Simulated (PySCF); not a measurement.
# H2Mg (MgH2): levels of theory compared

Wanted: a comparison of 6 runs (B3LYP/ccECP-cc-pVDZ, PBE0/ccECP-cc-pVDZ, UMP2/ccECP-cc-pVDZ, BCCD(T)/ccECP-cc-pVDZ, CCSDTQ/ccECP-cc-pVDZ, UCCSD(T)/ccECP-cc-pVDZ) of H2Mg (MgH2). Input form: a Python script.

Program for the calculation: PySCF 2.14.0.

### 1 The structure to begin with

H2Mg has 3 atoms, charge 0, and is taken as a singlet. As SMILES, `[H][Mg][H]`. The start is not the relaxed shape. At this shape the atoms don't form one bonded unit as the SMILES string has it.

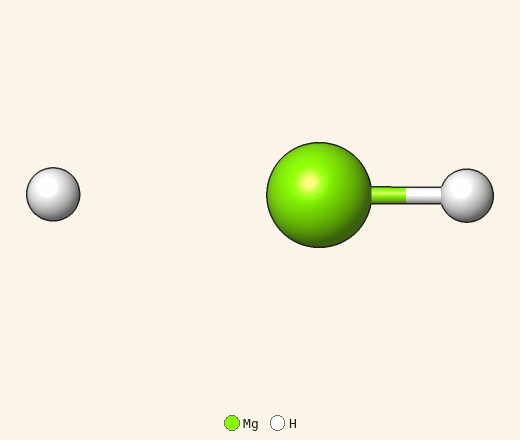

Viewed from a chosen angle; magnesium green, hydrogen white.

### 2 The energy at B3LYP/ccECP-cc-pVDZ (core potential) (run 1)

File input.py:

```python
from pyscf import gto, dft

mol = gto.Mole()
mol.atom = [
    ('Mg', (-0.011974, -0.016112, 1.307041)),
    ('H', (-0.030554, -0.038292, 2.936801)),
    ('H', (0.016880, 0.021220, -1.631680)),
]
mol.verbose = 4
mol.ecp = {'Mg': 'ccecp', 'H': 'ccecp'}
mol.basis = 'ccecp-cc-pvdz'
mol.max_memory = 1860
mol.charge = 0
mol.build()

mf = dft.RKS(mol)
mf.xc = 'b3lyp'
mf.grids.level = 5
mf.conv_tol = 1e-10
mf.kernel()
if not mf.converged:
    mf = mf.newton().run(mf.mo_coeff, mf.mo_occ)

energy = mf.e_tot
print('E = %.10f Eh' % energy)
```

The run is started by

```console
$ OMP_NUM_THREADS=1 python input.py
```

What it wrote:

```text
PySCF version 2.14.0

[INPUT] num. atoms = 3
[INPUT] num. electrons = 4
[INPUT] charge = 0
[INPUT] spin (= nelec alpha-beta = 2S) = 0
[INPUT] symmetry False subgroup None
[INPUT] Mole.unit = angstrom
[INPUT] Symbol           X                Y                Z      unit          X                Y                Z       unit  Magmom
[INPUT]  1 Mg    -0.011974000000  -0.016112000000   1.307041000000 AA   -0.022627580616  -0.030447267319   2.469949523578 Bohr   0.0
[INPUT]  2 H     -0.030554000000  -0.038292000000   2.936801000000 AA   -0.057738692010  -0.072361392762   5.549749572349 Bohr   0.0
[INPUT]  3 H      0.016880000000   0.021220000000  -1.631680000000 AA    0.031898576983   0.040099988363  -3.083428322930 Bohr   0.0

nuclear repulsion = 1.12520138600004
number of shells = 11
number of NR pGTOs = 73
number of NR cGTOs = 23
basis = ccecp-cc-pvdz
ecp = {'Mg': 'ccecp', 'H': 'ccecp'}

******** <class 'pyscf.dft.rks.RKS'> ********
method = RKS
initial guess = minao
damping factor = 0
level_shift factor = 0
DIIS = <class 'pyscf.scf.diis.CDIIS'>
diis_start_cycle = 1
diis_space = 8
diis_damp = 0
SCF conv_tol = 1e-10
SCF conv_tol_grad = None
SCF max_cycles = 50
direct_scf = True
direct_scf_tol = 1e-13
XC library pyscf.dft.libxc version 7.0.0
    S. Lehtola, C. Steigemann, M. J.T. Oliveira, and M. A.L. Marques.,  SoftwareX 7, 1–5 (2018)
XC functionals = b3lyp
    P. J. Stephens, F. J. Devlin, C. F. Chabalowski, and M. J. Frisch.,  J. Phys. Chem. 98, 11623 (1994)
radial grids:
    Treutler-Ahlrichs [JCP 102, 346 (1995); DOI:10.1063/1.469408] (M4) radial grids

becke partition: Becke, JCP 88, 2547 (1988); DOI:10.1063/1.454033
pruning grids: <function nwchem_prune>
grids dens level: 5
symmetrized grids: False
atomic radii adjust function: <function treutler_atomic_radii_adjust>
small_rho_cutoff = 0
Set gradient conv threshold to 1e-05
Initial guess from minao.
tot grids = 88728
init E= -1.74555388725218
  HOMO = -0.227519073797839  LUMO = -0.102869400216316  gap/eV = 3.39189
cycle= 1 E= -1.88509629448178  delta_E= -0.14  |g|= 0.198  |ddm|= 2.06
  HOMO = -0.16658249407829  LUMO = -0.0626645118074249  gap/eV = 2.82775
cycle= 2 E= -1.81645400098201  delta_E= 0.0686  |g|= 0.277  |ddm|=  1.5
  HOMO = -0.217059427542206  LUMO = -0.0795652066403158  gap/eV = 3.74141
cycle= 3 E= -1.9169084062684  delta_E= -0.1  |g|= 0.0624  |ddm|= 1.07
  HOMO = -0.210398819448309  LUMO = -0.0795099506723355  gap/eV = 3.56167
cycle= 4 E= -1.92059683619836  delta_E= -0.00369  |g|= 0.0111  |ddm|= 0.198
  HOMO = -0.211476783906962  LUMO = -0.078886466813556  gap/eV = 3.60797
cycle= 5 E= -1.92070105447453  delta_E= -0.000104  |g|= 0.0012  |ddm|= 0.0391
  HOMO = -0.211108525840198  LUMO = -0.0784867189308164  gap/eV = 3.60882
cycle= 6 E= -1.9207025946127  delta_E= -1.54e-06  |g|= 4.12e-05  |ddm|= 0.00361
  HOMO = -0.211140933068763  LUMO = -0.0785167023593458  gap/eV = 3.60889
cycle= 7 E= -1.92070259603897  delta_E= -1.43e-09  |g|= 1.96e-06  |ddm|= 0.000167
  HOMO = -0.211140343655965  LUMO = -0.0785164409833085  gap/eV = 3.60888
cycle= 8 E= -1.92070259604293  delta_E= -3.96e-12  |g|= 1.67e-07  |ddm|= 1.27e-05
  HOMO = -0.211140423084668  LUMO = -0.078516453508916  gap/eV = 3.60888
Extra cycle  E= -1.92070259604288  delta_E= 4.71e-14  |g|= 2.96e-07  |ddm|= 1.33e-06
converged SCF energy = -1.92070259604288
E = -1.9207025960 Eh
```

Wall time 1.6 s (1 thread of Arm Neoverse V2, shared host); peak memory 0.18 GiB.

### 3 The energy at PBE0/ccECP-cc-pVDZ (core potential) (run 2)

File geometry.xyz:

```xyz
3

Mg    -0.011974    -0.016112     1.307041
H     -0.030554    -0.038292     2.936801
H      0.016880     0.021220    -1.631680
```

File calc.py:

```python
from pyscf import gto, dft

system = gto.M(
    atom='geometry.xyz',
    ecp='ccecp',
    max_memory=1860,
    verbose=3,
    basis='ccecp-cc-pvdz',
)

ks = dft.RKS(system, xc='pbe0')
ks.conv_tol = 1e-10
ks.grids.level = 5
ks.kernel()
if not ks.converged:
    ks = ks.newton().run(ks.mo_coeff, ks.mo_occ)

energy = ks.e_tot
print('Final energy', energy)
```

The run is started by

```console
$ OMP_NUM_THREADS=1 python calc.py
```

What it wrote:

```text
converged SCF energy = -1.90210392107839
Final energy -1.902103921078389
```

It took 1.5 s on 1 thread of Arm Neoverse V2, shared host; peak memory 0.17 GiB.

Run 3 isn't shown in full; the table further down has it.

### 4 A single-point energy at BCCD(T)/ccECP-cc-pVDZ (core potential) (run 4)

File run.py:

```python
from pyscf import gto, scf, cc
from pyscf.cc.bccd import bccd_kernel_

mol = gto.M(
    atom='''
Mg    -0.022628    -0.030447     2.469950
H     -0.057739    -0.072361     5.549750
H      0.031899     0.040100    -3.083428
''',
    unit='bohr',
    ecp={'Mg': 'ccecp', 'H': 'ccecp'},
    verbose=3,
    max_memory=1860,
    basis='ccecp-cc-pvdz',
)

hf = scf.RHF(mol)
hf.conv_tol = 1e-10
hf.kernel()
if not hf.converged:
    hf = hf.newton().run(hf.mo_coeff, hf.mo_occ)

mycc = cc.CCSD(hf).run()
mycc = bccd_kernel_(mycc, diis=True)
e_t = mycc.ccsd_t()
energy = mycc.e_tot + e_t
print('E = %.10f Eh' % energy)
```

The run is started by

```console
$ OMP_NUM_THREADS=1 python run.py
```

What it wrote:

```text
converged SCF energy = -1.81865534740547
E(CCSD) = -1.895426509557388  E_corr = -0.0767711621519172
BCCD loop starts.

[... 22 lines left out ...]
CCSD converged
[... 23 lines left out ...]
CCSD converged
[... 22 lines left out ...]
CCSD converged
[... 3 lines left out ...]
******** <class 'pyscf.cc.ccsd.CCSD'> ********
CC2 = 0
CCSD nocc = 2, nmo = 23
max_cycle = 50
direct = 0
conv_tol = 1e-07
conv_tol_normt = 1e-05
diis_space = 6
diis_start_cycle = 0
diis_start_energy_diff = 1e+09
Init E_corr(CCSD) = -0.0813955595725875
cycle = 1  E_corr(CCSD) = -0.0813961611723193  dE = -6.01599732e-07  norm(t1,t2) = 1.28282e-05
cycle = 2  E_corr(CCSD) = -0.0813960157638202  dE = 1.45408499e-07  norm(t1,t2) = 2.87647e-06
cycle = 3  E_corr(CCSD) = -0.0813960063675111  dE = 9.39630909e-09  norm(t1,t2) = 1.40378e-06
CCSD converged
E(CCSD) = -1.895351525343909  E_corr = -0.08139600636751113
BCC iter:    3  E:      -1.895351525344  dE:   -4.177e-08  |t1|:    8.138e-07
CCSD(T) correction = -0.0010918020076818
E = -1.8964433274 Eh
```

Run time: 1.4 s. Hardware: 1 thread of Arm Neoverse V2, shared host; peak memory 0.12 GiB.

Run 5 isn't shown in full; the table further down has it.

### 5 The energy at UCCSD(T)/ccECP-cc-pVDZ (core potential) (run 6)

File calc.py:

```python
from pyscf import gto, scf, cc

mol = gto.M(
    atom='''
Mg  -0.011974  -0.016112   1.307041
H   -0.030554  -0.038292   2.936801
H    0.016880   0.021220  -1.631680
''',
    max_memory=1860,
    basis='ccecp-cc-pvdz',
    spin=0,
    verbose=4,
    ecp={'Mg': 'ccecp', 'H': 'ccecp'},
)

mf = scf.UHF(mol)
mf.conv_tol = 1e-10
mf.kernel()
if not mf.converged:
    mf = mf.newton().run(mf.mo_coeff, mf.mo_occ)
for _ in range(3):
    mo, _, stable, _ = mf.stability(return_status=True)
    if stable:
        break
    mf.kernel(mf.make_rdm1(mo, mf.mo_occ))

mycc = cc.CCSD(mf)
mycc.kernel()
e_t = mycc.ccsd_t()
e_final = mycc.e_tot + e_t
print('E(%s) = %.9f' % ('CCSD(T)', e_final))
```

The run is started by

```console
$ OMP_NUM_THREADS=1 python calc.py
```

What it wrote:

```text
PySCF version 2.14.0

[INPUT] num. atoms = 3
[INPUT] num. electrons = 4
[INPUT] charge = 0
[INPUT] spin (= nelec alpha-beta = 2S) = 0
[INPUT] symmetry False subgroup None
[INPUT] Mole.unit = angstrom
[INPUT] Symbol           X                Y                Z      unit          X                Y                Z       unit  Magmom
[INPUT]  1 Mg    -0.011974000000  -0.016112000000   1.307041000000 AA   -0.022627580616  -0.030447267319   2.469949523578 Bohr   0.0
[INPUT]  2 H     -0.030554000000  -0.038292000000   2.936801000000 AA   -0.057738692010  -0.072361392762   5.549749572349 Bohr   0.0
[INPUT]  3 H      0.016880000000   0.021220000000  -1.631680000000 AA    0.031898576983   0.040099988363  -3.083428322930 Bohr   0.0

nuclear repulsion = 1.12520138600004
number of shells = 11
number of NR pGTOs = 73
number of NR cGTOs = 23
basis = ccecp-cc-pvdz
ecp = {'Mg': 'ccecp', 'H': 'ccecp'}

[... 65 lines left out ...]
converged SCF energy = -1.81865535470456  <S^2> = 2.1938007e-12  2S+1 = 1
[... 64 lines left out ...]
converged SCF energy = -1.83783589654703  <S^2> = 0.69652281  2S+1 = 1.9457881
[... 13 lines left out ...]
Init t2, MP2 energy = -0.029933613885481
[... 22 lines left out ...]
UCCSD converged
[... 2 lines left out ...]
E(CCSD(T)) = -1.896013796
```

Run time: 1.2 s. Hardware: 1 thread of Arm Neoverse V2, shared host; peak memory 0.13 GiB.

### 6 The series

| run | level | integration grid | frozen core orbitals | follow instability | energy (Eh) | dipole moment (D) of the reference | HOMO energy (eV) | LUMO energy (eV) | wall time |
| --- | --- | --- | --- | --- | --- | --- | --- | --- | --- |
| 1 | B3LYP/ccECP-cc-pVDZ (core potential) | 5 | – | – | -1.920703 | 2.74 | -5.75 | -2.14 | 1.6 s |
| 2 | PBE0/ccECP-cc-pVDZ (core potential) | 5 | – | – | -1.902104 | 2.70 | -5.92 | -2.01 | 1.5 s |
| 3 | UMP2/ccECP-cc-pVDZ (core potential) | – | 0 | yes | -1.867770 | 0.29 | -7.26 | 0.49 | 0.88 s |
| 4 | BCCD(T)/ccECP-cc-pVDZ (core potential) | – | 0 | – | -1.896443 | – | – | – | 1.4 s |
| 5 | CCSDTQ/ccECP-cc-pVDZ (core potential) | – | 0 | – | -1.896935 | 3.24 | -7.93 | 0.44 | 68 s |
| 6 | UCCSD(T)/ccECP-cc-pVDZ (core potential) | – | 0 | yes | -1.896014 | 0.29 | -7.26 | 0.49 | 1.2 s |

### 7 What came out

```
                                    quantity        value
                         run 6: total energy  -1.89601 Eh
 run 6: dipole moment (Hartree–Fock density)       0.29 D
  run 6: HOMO energy (Hartree–Fock orbitals)     -7.26 eV
  run 6: LUMO energy (Hartree–Fock orbitals)      0.49 eV
run 6: HOMO–LUMO gap (Hartree–Fock orbitals)      7.75 eV
                   run 6: correlation energy    -58.2 mEh
                       run 6: (T) correction    -1.18 mEh
                                 run 6: ⟨S²⟩        0.697
                        run 6: T1 diagnostic        0.152
```

Totals of different functionals can't be ranked against each other. Spin contamination: run 3 ⟨S²⟩ = 0.70, run 6 ⟨S²⟩ = 0.70. All runs together took 75 s, the longest 68 s.
